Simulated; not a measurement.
# Structure of LiC₁₂

LiC₁₂ (space group P6/mmm, No. 191), with a = 4.283 Å and c = 7.110 Å. Cell and atoms were relaxed with PBEsol.

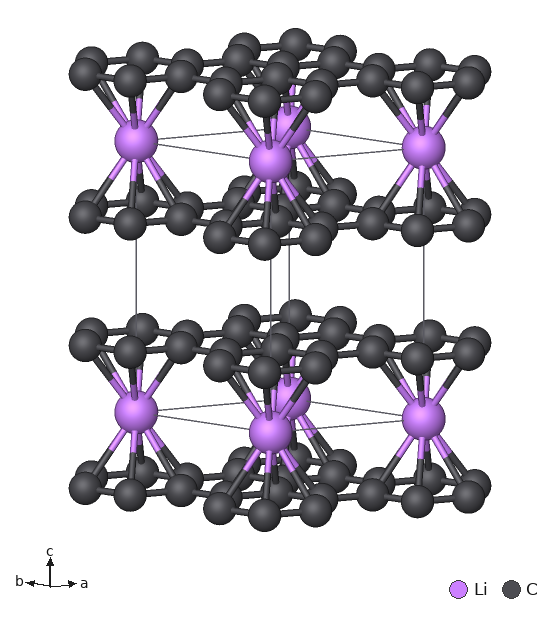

The frame is the conventional cell. Atoms beyond the cell are drawn where they complete the neighbours of those inside.

Around each Li lie twelve C, 2.35 Å away. Each C is bound to three C and one Li. The bonds drawn link the atoms into layers; none run from one layer to the next.

With 1 formula unit in a cell of 113.0 Å³ the density is 2.22 g/cm³. The run says nothing on whether this crystal structure is the stable one.

The run (cell relaxation, PBEsol, LiC12, 13 atoms, k-mesh 10×10×6, cutoff 420 eV) took 95 s on 1 thread of Arm Neoverse V2, shared host.
